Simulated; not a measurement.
# Neighbours in KZn₁₃, shell by shell

KZn₁₃ in the cubic space group Fm3̄c; a = 12.145 Å. This is the relaxed structure, by r²SCAN.

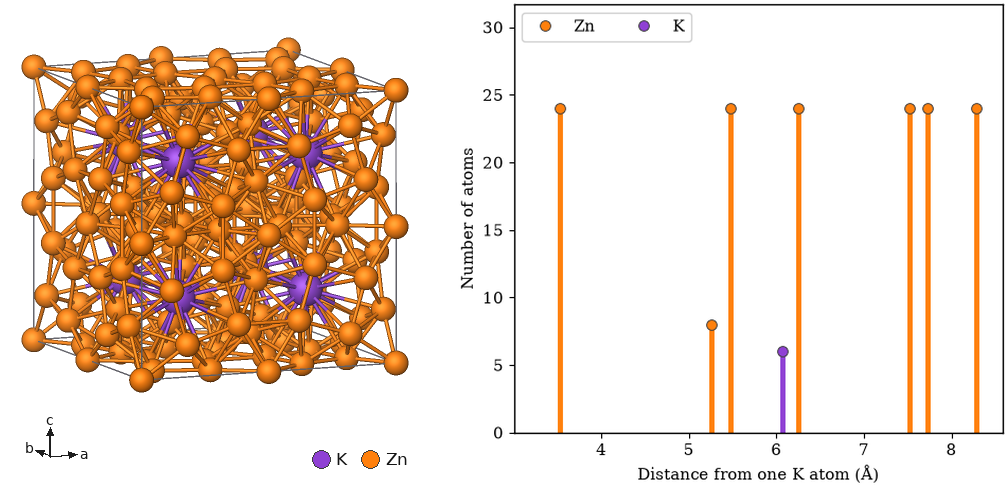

Counting outward from one K, the atoms come in shells: 24 Zn at 3.53 Å, 8 Zn at 5.26 Å, 24 Zn at 5.48 Å and 6 K at 6.07 Å. These are the distances at which a pair distribution function of the crystal peaks. The nearest other K atoms lie 6.07 Å away, 1.72 times as far as the first shell.

```
distance (Å)  element  atoms
       3.533       Zn     24
       5.259       Zn      8
       5.477       Zn     24
       6.072        K      6
       6.247       Zn     24
       7.520       Zn     24
       7.725       Zn     24
       8.289       Zn     24
```

Whether KZn₁₃ takes this structure at room conditions isn't tested here.

Run time: 1.9 min on 4 threads of Intel Xeon Platinum 8488C (Sapphire Rapids), shared host (cell relaxation, r2SCAN, KZn13, 28 atoms, k-mesh 6×6×6, cutoff 500 eV).
